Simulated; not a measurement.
Geometry relaxation of C3H9Al

System: C3H9Al.
Method: RKS PBE0-D4/def2-TZVP.

The geometry is a transition state displaced along its imaginary mode. The reaction was set up to form Al1–C5 and C2–C6 and to break Al1–C2 (atoms counted from 1 in the order of the input); sticks are drawn by distance alone. Figures and captions count atoms from 1; the log counts them from 0 in places.

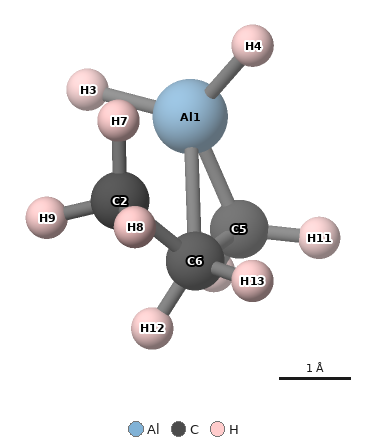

**Figure 1.** The structure as given in the input (ball-and-stick view, seen at a tilt; atoms are numbered from 1 in the order of the input). Sticks mark near contacts. Bond lengths as drawn: Al–C 1.79 to 2.26 Å, Al–H 1.62 Å, C–C 1.55 to 1.63 Å and C–H 1.10 to 1.15 Å.

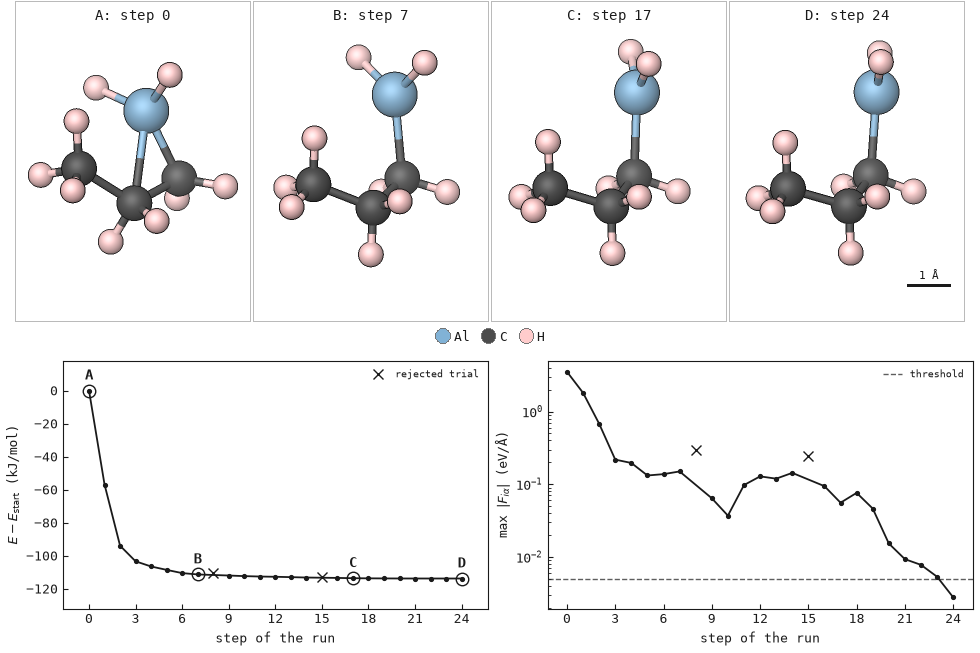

**Figure 2.** Frames of the relaxation (ball-and-stick view, seen at a tilt) above the curves, on which the letters mark them (the first geometry is step 0 here and step 1 in the log).

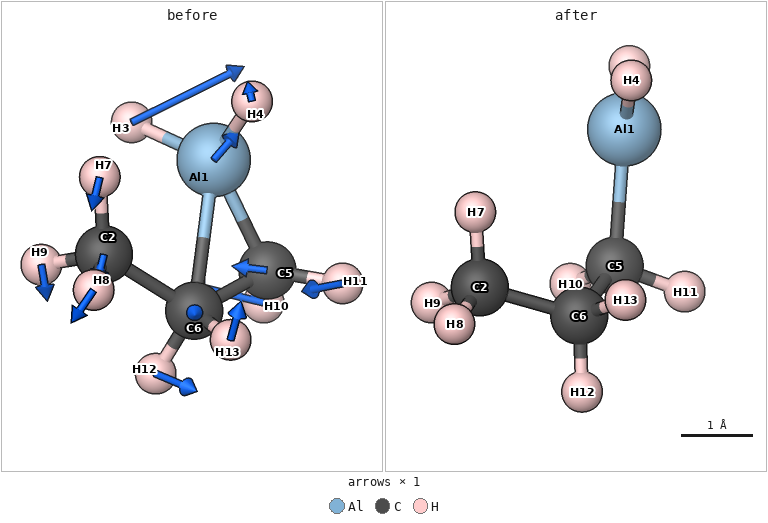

**Figure 3.** Before (left) and after (right) the relaxation, at one scale (ball-and-stick view, seen at a tilt). The blue arrows give the displacements, at true length. After 24 geometry steps the energy has fallen by 113.8 kJ/mol. The largest force component goes from 3.5 to 0.0028 eV/Å. The line search rejected the trial steps at points 8, 15 (counted from 0) and went back. H3 moves most after the best rigid fit: 1.88 Å. By element the largest moves are H 1.88 Å, Al 0.61 Å, C 0.53 Å. Among the contacts that change: Al1–C6 2.260 → 2.957 Å, Al1–C5 1.791 → 1.960 Å, C2–C6 1.631 → 1.519 Å, C2–H7 1.148 → 1.097 Å. Bonds break: Al1–C6 (2.26 → 2.96 Å). Among the angles that change: Al1–C5–C6 84.9° → 115.4°, C6–C2–H7 127.7° → 111.1°, C2–C6–C5 125.6° → 112.3°. (Atoms are counted from 1 in the order of the input.)

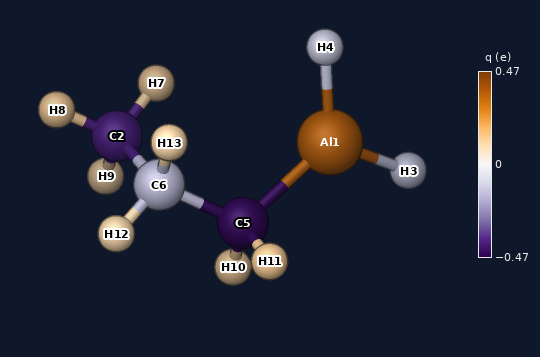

**Figure 4.** Mulliken charges, as the colour of each atom (ball-and-stick view, seen at a tilt; atoms are numbered from 1 in the order of the input). By element: Al +0.35, C −0.45 to −0.14 and H −0.10 to +0.13 e.

These pictures come from the run below.

Input file:
```yaml
crystal:
  periodic: [false, false, false]
  atoms:
    - {symbol: Al, position_ang: [-1.095720, -0.806416, -0.475687]}
    - {symbol: C, position_ang: [0.870124, -0.555508, 0.878259]}
    - {symbol: H, position_ang: [-0.443920, -2.071303, -1.253438]}
    - {symbol: H, position_ang: [-2.142186, -0.955414, 0.746793]}
    - {symbol: C, position_ang: [-0.680145, 0.846704, -1.024970]}
    - {symbol: C, position_ang: [0.415582, 0.783989, 0.066870]}
    - {symbol: H, position_ang: [0.202477, -1.415052, 1.243699]}
    - {symbol: H, position_ang: [1.226209, -0.121862, 1.827849]}
    - {symbol: H, position_ang: [1.705799, -1.071141, 0.376726]}
    - {symbol: H, position_ang: [-0.271591, 1.036771, -2.061737]}
    - {symbol: H, position_ang: [-1.425762, 1.693734, -0.854619]}
    - {symbol: H, position_ang: [1.438689, 1.090145, -0.336327]}
    - {symbol: H, position_ang: [0.200343, 1.545453, 0.866483]}
basis:
  gaussian: {orbitals: def2-TZVP}
hamiltonian: {xc: pbe0, dispersion: d4}
relax: {f_tol: 0.005, max_steps: 200}
```

Run as:
```bash
dft run in.yaml --threads 4 --pin off --events-out ev --progress --plain --max-ram 9574MiB
```

What the program printed:
```
Functional definition: PBE0
  name "PBE0"
  cite "Adamo & Barone, J. Chem. Phys. 110, 6158 (1999) doi:10.1063/1.478522"
  cite "Perdew, Burke & Ernzerhof, Phys. Rev. Lett. 77, 3865 (1996) doi:10.1103/PhysRevLett.77.3865"
  parent pbe
  parameter a = 0.25
  parameter kappa = 0.804
  parameter beta = 0.06672455060314922
  exchange = (1 - a)*pbe_x(kappa = kappa, mu = beta*pi^2/3) + a*exact_x
  correlation = pbe_c(beta = beta)
1215 factors; their error is unknown
mean field evaluation 1: about -9838.2699 eV, gradient 6.2e1 eV
mean field evaluation 2: about -9831.1786 eV, gradient 7.8e1 eV
mean field evaluation 4: about -9847.2705 eV, gradient 3.7e0 eV
mean field evaluation 8: about -9847.3004 eV, gradient 4.0e-2 eV
mean field evaluation 16: about -9847.2952 eV, gradient 4.0e-5 eV
mean field -9847.29518317 eV, -361.8814232449 hartree, gradient 4.0e-5 eV, S^2 0.000000; 0 other end points of the search recorded, 0 dependent functions left out
the calculation of the forces begins
reference -9847.29521856 eV, -361.8814245455 hartree; 20, 20 occupied and 164, 164 virtual orbitals, 1215 factors
relax step   1: F+E_penalty+E_count = -9847.50465975 eV  Δ(F+E_penalty+E_count) = +0.000e0 eV  max|allowed force component| = 3.521e0 eV/Å  Δτ_max = 0.0000 Å  (27 SCF iters, accepted)
these checks for a lower state are left out or cut short: starts, cluster_reference, orbital_swaps, neighbouring_geometries, increment
1215 factors; their error is unknown
mean field -9847.88571311 eV, -361.9031248203 hartree, gradient 1.2e-5 eV, S^2 0.000000; 0 other end points of the search recorded, 0 dependent functions left out
[... from here on the field's lines of each further geometry are left out, up to the last ...]
relax step   2: F+E_penalty+E_count = -9848.09417407 eV  Δ(F+E_penalty+E_count) = -5.895e-1 eV  max|allowed force component| = 1.807e0 eV/Å  Δτ_max = 0.1987 Å  (27 SCF iters, accepted)
relax step   3: F+E_penalty+E_count = -9848.47808904 eV  Δ(F+E_penalty+E_count) = -3.839e-1 eV  max|allowed force component| = 6.787e-1 eV/Å  Δτ_max = 0.1903 Å  (29 SCF iters, accepted)
relax step   4: F+E_penalty+E_count = -9848.57616241 eV  Δ(F+E_penalty+E_count) = -9.807e-2 eV  max|allowed force component| = 2.179e-1 eV/Å  Δτ_max = 0.2000 Å  (28 SCF iters, accepted)
relax step   5: F+E_penalty+E_count = -9848.60862888 eV  Δ(F+E_penalty+E_count) = -3.247e-2 eV  max|allowed force component| = 1.960e-1 eV/Å  Δτ_max = 0.1455 Å  (29 SCF iters, accepted)
relax step   6: F+E_penalty+E_count = -9848.62983380 eV  Δ(F+E_penalty+E_count) = -2.120e-2 eV  max|allowed force component| = 1.319e-1 eV/Å  Δτ_max = 0.0780 Å  (28 SCF iters, accepted)
relax step   7: F+E_penalty+E_count = -9848.65011106 eV  Δ(F+E_penalty+E_count) = -2.028e-2 eV  max|allowed force component| = 1.376e-1 eV/Å  Δτ_max = 0.1796 Å  (29 SCF iters, accepted)
relax step   8: F+E_penalty+E_count = -9848.65850442 eV  Δ(F+E_penalty+E_count) = -8.393e-3 eV  max|allowed force component| = 1.499e-1 eV/Å  Δτ_max = 0.1595 Å  (28 SCF iters, accepted)
relax step   9: F+E_penalty+E_count = -9848.65113676 eV  Δ(F+E_penalty+E_count) = +7.368e-3 eV  max|allowed force component| = 2.930e-1 eV/Å  Δτ_max = 0.1756 Å  (29 SCF iters, rejected (line search))
relax step  10: F+E_penalty+E_count = -9848.66529071 eV  Δ(F+E_penalty+E_count) = -6.786e-3 eV  max|allowed force component| = 6.410e-2 eV/Å  Δτ_max = 0.0841 Å  (29 SCF iters, accepted)
relax step  11: F+E_penalty+E_count = -9848.66899613 eV  Δ(F+E_penalty+E_count) = -3.705e-3 eV  max|allowed force component| = 3.699e-2 eV/Å  Δτ_max = 0.0975 Å  (29 SCF iters, accepted)
relax step  12: F+E_penalty+E_count = -9848.67159393 eV  Δ(F+E_penalty+E_count) = -2.598e-3 eV  max|allowed force component| = 9.731e-2 eV/Å  Δτ_max = 0.1457 Å  (30 SCF iters, accepted)
relax step  13: F+E_penalty+E_count = -9848.67317855 eV  Δ(F+E_penalty+E_count) = -1.585e-3 eV  max|allowed force component| = 1.282e-1 eV/Å  Δτ_max = 0.0813 Å  (29 SCF iters, accepted)
relax step  14: F+E_penalty+E_count = -9848.67544581 eV  Δ(F+E_penalty+E_count) = -2.267e-3 eV  max|allowed force component| = 1.192e-1 eV/Å  Δτ_max = 0.1124 Å  (29 SCF iters, accepted)
relax step  15: F+E_penalty+E_count = -9848.67788645 eV  Δ(F+E_penalty+E_count) = -2.441e-3 eV  max|allowed force component| = 1.432e-1 eV/Å  Δτ_max = 0.1519 Å  (29 SCF iters, accepted)
relax step  16: F+E_penalty+E_count = -9848.67573336 eV  Δ(F+E_penalty+E_count) = +2.153e-3 eV  max|allowed force component| = 2.442e-1 eV/Å  Δτ_max = 0.1719 Å  (30 SCF iters, rejected (line search))
relax step  17: F+E_penalty+E_count = -9848.68034072 eV  Δ(F+E_penalty+E_count) = -2.454e-3 eV  max|allowed force component| = 9.405e-2 eV/Å  Δτ_max = 0.0828 Å  (29 SCF iters, accepted)
relax step  18: F+E_penalty+E_count = -9848.68207961 eV  Δ(F+E_penalty+E_count) = -1.739e-3 eV  max|allowed force component| = 5.567e-2 eV/Å  Δτ_max = 0.0957 Å  (29 SCF iters, accepted)
relax step  19: F+E_penalty+E_count = -9848.68297297 eV  Δ(F+E_penalty+E_count) = -8.934e-4 eV  max|allowed force component| = 7.605e-2 eV/Å  Δτ_max = 0.1030 Å  (29 SCF iters, accepted)
relax step  20: F+E_penalty+E_count = -9848.68350520 eV  Δ(F+E_penalty+E_count) = -5.322e-4 eV  max|allowed force component| = 4.626e-2 eV/Å  Δτ_max = 0.0456 Å  (29 SCF iters, accepted)
relax step  21: F+E_penalty+E_count = -9848.68387654 eV  Δ(F+E_penalty+E_count) = -3.713e-4 eV  max|allowed force component| = 1.530e-2 eV/Å  Δτ_max = 0.0411 Å  (29 SCF iters, accepted)
relax step  22: F+E_penalty+E_count = -9848.68397717 eV  Δ(F+E_penalty+E_count) = -1.006e-4 eV  max|allowed force component| = 9.316e-3 eV/Å  Δτ_max = 0.0369 Å  (30 SCF iters, accepted)
relax step  23: F+E_penalty+E_count = -9848.68401400 eV  Δ(F+E_penalty+E_count) = -3.684e-5 eV  max|allowed force component| = 7.773e-3 eV/Å  Δτ_max = 0.0173 Å  (29 SCF iters, accepted)
relax step  24: F+E_penalty+E_count = -9848.68402546 eV  Δ(F+E_penalty+E_count) = -1.146e-5 eV  max|allowed force component| = 5.337e-3 eV/Å  Δτ_max = 0.0019 Å  (30 SCF iters, accepted)
the calculation of the forces begins
reference -9848.48882677 eV, -361.9252888383 hartree; 20, 20 occupied and 164, 164 virtual orbitals, 1215 factors
relax step  25: F+E_penalty+E_count = -9848.68402940 eV  Δ(F+E_penalty+E_count) = -3.941e-6 eV  max|allowed force component| = 2.783e-3 eV/Å  Δτ_max = 0.0034 Å  (31 SCF iters, accepted)
1215 factors; their error is unknown
mean field evaluation 192: about -9848.4888 eV, gradient 2.6e-5 eV
mean field -9848.48878847 eV, -361.9252874309 hartree, gradient 2.6e-5 eV, S^2 0.000000; 1 other end points of the search recorded, 0 dependent functions left out
the calculation of the forces begins
reference -9848.48882677 eV, -361.9252888383 hartree; 20, 20 occupied and 164, 164 virtual orbitals, 1215 factors
Total energy: -9848.68406770 eV, -361.9324638101 hartree
Atom 0 at    -1.638180    -0.998665    -0.634477 Å, force     0.000333     0.000517    -0.000128 eV/Å
Atom 1 at     1.273419    -0.194618     0.917725 Å, force    -0.002783    -0.001299    -0.000514 eV/Å
Atom 2 at    -2.159552    -1.875149    -1.856182 Å, force    -0.000103    -0.000180     0.000078 eV/Å
Atom 3 at    -2.225071    -1.275158     0.820165 Å, force     0.000023     0.000094    -0.000060 eV/Å
Atom 4 at    -0.345253     0.447363    -0.918070 Å, force    -0.000419    -0.002527     0.001486 eV/Å
Atom 5 at     0.407640     0.906723     0.329499 Å, force     0.000800     0.002631    -0.001747 eV/Å
Atom 6 at     0.664970    -1.052889     1.227544 Å, force     0.000391    -0.000124     0.000271 eV/Å
Atom 7 at     1.823894     0.144284     1.798404 Å, force     0.000038     0.000312    -0.000995 eV/Å
Atom 8 at     2.002889    -0.553388     0.185592 Å, force     0.000909    -0.000072     0.000075 eV/Å
Atom 9 at     0.364049     0.145076    -1.699827 Å, force     0.000186     0.000509     0.000207 eV/Å
Atom 10 at    -0.903638     1.286113    -1.360238 Å, force     0.000669     0.000092     0.000331 eV/Å
Atom 11 at     1.038757     1.773422     0.099689 Å, force     0.000179     0.000652     0.000800 eV/Å
Atom 12 at    -0.304026     1.246987     1.090078 Å, force    -0.000221    -0.000605     0.000196 eV/Å
Dipole moment:     0.130675     0.147361    -0.016757 e Å
```

Trajectory as extended XYZ (Å, eV, eV/Å), 8 of the 25 frames kept, from step=1 to step=25:
```
13
Properties=species:S:1:pos:R:3:forces:R:3 step=1 energy=-9847.50466
Al   -1.0957   -0.8064   -0.4757   -1.3231  -3.3207   0.5712
C     0.8701   -0.5555    0.8783   -0.0654  -0.4513   0.4941
H    -0.4439   -2.0713   -1.2534   -0.2501   0.1736   0.2120
H    -2.1422   -0.9554    0.7468    0.0981  -0.1047  -0.2642
C    -0.6801    0.8467   -1.0250    0.0303   3.5209  -1.8314
C     0.4156    0.7840    0.0669    2.0158   1.5032   0.8145
H     0.2025   -1.4151    1.2437    0.2733   1.3266  -0.6660
H     1.2262   -0.1219    1.8278    0.0297  -0.3453  -0.3633
H     1.7058   -1.0711    0.3767   -0.3341   0.3490   0.0978
H    -0.2716    1.0368   -2.0617   -0.2099  -0.4258   1.2126
H    -1.4258    1.6937   -0.8546    1.0857  -1.1340   0.0974
H     1.4387    1.0901   -0.3363   -1.3808  -0.2530   0.3420
H     0.2003    1.5455    0.8665    0.0306  -0.8386  -0.7169
13
Properties=species:S:1:pos:R:3:forces:R:3 step=4 energy=-9848.57616
Al   -1.2446   -1.0271   -0.4970   -0.1963   0.0775  -0.1084
C     0.9657   -0.3692    0.8106    0.2179  -0.1505   0.1022
H    -0.7763   -2.3228   -1.2970   -0.0383  -0.0052   0.0415
H    -2.3699   -1.1301    0.6248   -0.0229  -0.1023   0.0131
C    -0.5049    0.7469   -0.9062    0.0771  -0.1422   0.0559
C     0.5216    0.9585    0.2221   -0.1264   0.1565   0.0427
H     0.0960   -0.9335    1.2057    0.0493  -0.0237   0.1228
H     1.6288   -0.2671    1.6806   -0.0653  -0.0521  -0.1932
H     1.4647   -1.0023    0.0646    0.0113   0.1009   0.1189
H    -0.0056    0.7267   -1.8731    0.0746   0.0249  -0.1973
H    -1.2451    1.5474   -0.9381    0.0178   0.0626  -0.0167
H     1.4025    1.5143   -0.1115   -0.0001   0.0540  -0.0388
H     0.0671    1.5585    1.0144    0.0013  -0.0004   0.0574
13
Properties=species:S:1:pos:R:3:forces:R:3 step=8 energy=-9848.65850
Al   -1.5072   -0.9825   -0.5482   -0.0132   0.0172  -0.0880
C     1.1755   -0.3088    0.8126    0.0108  -0.0865   0.0063
H    -1.3071   -2.3215   -1.3910   -0.0167   0.0246   0.0298
H    -2.6026   -0.9656    0.6100    0.0418   0.0079   0.0089
C    -0.4277    0.6226   -0.9142    0.0415  -0.0017  -0.0372
C     0.4342    0.9266    0.3170    0.0216   0.1080   0.0419
H     0.4746   -1.0902    1.1694    0.1256   0.1499  -0.0497
H     1.8396   -0.0811    1.6529   -0.0804  -0.0554  -0.0318
H     1.7865   -0.7600    0.0197   -0.0948   0.0835   0.0779
H     0.2194    0.4334   -1.7826   -0.0615   0.0109   0.0756
H    -1.0455    1.4933   -1.1727    0.0307  -0.0915   0.0222
H     1.1637    1.7227    0.1005   -0.1114  -0.1141   0.0393
H    -0.2035    1.3112    1.1266    0.1061  -0.0528  -0.0952
13
Properties=species:S:1:pos:R:3:forces:R:3 step=11 energy=-9848.66900
Al   -1.5299   -0.9796   -0.5696    0.0138  -0.0324   0.0081
C     1.1940   -0.2897    0.8231   -0.0028  -0.0125   0.0139
H    -1.4680   -2.2947   -1.4691   -0.0243   0.0370   0.0111
H    -2.5151   -0.9523    0.6859    0.0267   0.0016  -0.0330
C    -0.4024    0.5904   -0.9251   -0.0205  -0.0110   0.0234
C     0.4212    0.9206    0.3230    0.0101   0.0015   0.0102
H     0.5144   -1.0984    1.1354   -0.0016  -0.0009  -0.0112
H     1.8129   -0.0622    1.6942    0.0042   0.0121  -0.0082
H     1.8439   -0.6941    0.0419    0.0072   0.0010   0.0090
H     0.2640    0.3930   -1.7724   -0.0040  -0.0109  -0.0034
H    -1.0188    1.4502   -1.2134    0.0005   0.0097  -0.0112
H     1.1224    1.7393    0.1250    0.0059   0.0074  -0.0093
H    -0.2386    1.2774    1.1211   -0.0153  -0.0027   0.0005
13
Properties=species:S:1:pos:R:3:forces:R:3 step=15 energy=-9848.67789
Al   -1.5944   -0.9827   -0.6096   -0.0535  -0.1432   0.0074
C     1.2446   -0.2394    0.8709   -0.0018  -0.0113  -0.0085
H    -1.8650   -2.1288   -1.6995    0.0187   0.1384   0.0983
H    -2.3535   -1.0630    0.7977    0.0358   0.0046  -0.0958
C    -0.3672    0.5143   -0.9291    0.0245   0.0086   0.0199
C     0.4075    0.9095    0.3307   -0.0014  -0.0192  -0.0141
H     0.6134   -1.0947    1.1517    0.0121   0.0248   0.0016
H     1.8071    0.0448    1.7637   -0.0096  -0.0035  -0.0097
H     1.9608   -0.5934    0.1227   -0.0176   0.0136   0.0085
H     0.3279    0.2604   -1.7390   -0.0062   0.0063   0.0062
H    -0.9503    1.3690   -1.3004    0.0069  -0.0108  -0.0049
H     1.0620    1.7671    0.1328   -0.0148  -0.0086  -0.0070
H    -0.2929    1.2370    1.1073    0.0067   0.0003  -0.0019
13
Properties=species:S:1:pos:R:3:forces:R:3 step=18 energy=-9848.68208
Al   -1.6071   -0.9991   -0.6198   -0.0557  -0.0116  -0.0287
C     1.2584   -0.2196    0.8919   -0.0053   0.0124   0.0207
H    -1.9859   -2.0274   -1.7815    0.0264   0.0458   0.0497
H    -2.3146   -1.1491    0.8018    0.0214  -0.0095  -0.0198
C    -0.3585    0.4847   -0.9192    0.0074  -0.0134   0.0141
C     0.4106    0.9103    0.3318   -0.0077  -0.0164  -0.0131
H     0.6343   -1.0696    1.1969   -0.0052  -0.0043  -0.0034
H     1.8256    0.0886    1.7733    0.0028   0.0052  -0.0053
H     1.9700   -0.5835    0.1458    0.0146  -0.0077  -0.0094
H     0.3405    0.2173   -1.7214    0.0057   0.0012  -0.0040
H    -0.9387    1.3304   -1.3164   -0.0040  -0.0083  -0.0035
H     1.0558    1.7691    0.1138    0.0060   0.0073   0.0007
H    -0.2904    1.2481    1.1029   -0.0064  -0.0007   0.0021
13
Properties=species:S:1:pos:R:3:forces:R:3 step=22 energy=-9848.68398
Al   -1.6352   -1.0004   -0.6349   -0.0039   0.0067   0.0093
C     1.2724   -0.1966    0.9171    0.0029  -0.0025  -0.0058
H    -2.1439   -1.8855   -1.8556   -0.0010  -0.0031   0.0017
H    -2.2333   -1.2666    0.8178    0.0027  -0.0030  -0.0086
C    -0.3465    0.4496   -0.9172   -0.0037   0.0039  -0.0083
C     0.4085    0.9070    0.3296    0.0049   0.0018   0.0043
H     0.6615   -1.0510    1.2335    0.0039   0.0050  -0.0005
H     1.8299    0.1433    1.7931   -0.0046  -0.0038  -0.0009
H     1.9964   -0.5618    0.1822   -0.0060   0.0053   0.0050
H     0.3608    0.1526   -1.7028   -0.0003   0.0019   0.0034
H    -0.9098    1.2885   -1.3537    0.0063  -0.0062   0.0016
H     1.0414    1.7727    0.1001   -0.0048  -0.0051  -0.0007
H    -0.3022    1.2482    1.0907    0.0034  -0.0011  -0.0006
13
Properties=species:S:1:pos:R:3:forces:R:3 step=25 energy=-9848.68403
Al   -1.6382   -0.9987   -0.6345    0.0003   0.0005  -0.0001
C     1.2734   -0.1946    0.9177   -0.0028  -0.0013  -0.0005
H    -2.1596   -1.8751   -1.8562   -0.0001  -0.0002   0.0001
H    -2.2251   -1.2752    0.8202    0.0000   0.0001  -0.0001
C    -0.3453    0.4474   -0.9181   -0.0004  -0.0025   0.0015
C     0.4076    0.9067    0.3295    0.0008   0.0026  -0.0017
H     0.6650   -1.0529    1.2275    0.0004  -0.0001   0.0003
H     1.8239    0.1443    1.7984    0.0000   0.0003  -0.0010
H     2.0029   -0.5534    0.1856    0.0009  -0.0001   0.0001
H     0.3640    0.1451   -1.6998    0.0002   0.0005   0.0002
H    -0.9036    1.2861   -1.3602    0.0007   0.0001   0.0003
H     1.0388    1.7734    0.0997    0.0002   0.0007   0.0008
H    -0.3040    1.2470    1.0901   -0.0002  -0.0006   0.0002
```

Summary:

```csv
quantity,value
outcome,converged
total energy,−9848.6841 eV
mean-field energy,−9848.4888 eV
dispersion energy,−0.1952 eV
SCF solution under orbital rotations,stable
largest force (length of the vector) at the end,0.003 eV/Å
dipole moment,0.95 D
hardware,"4 threads of Arm Neoverse V2, 23 GiB of memory available, shared host"
wall time,63 s (CPU time 3.9 min)
peak memory,0.45 GiB
```
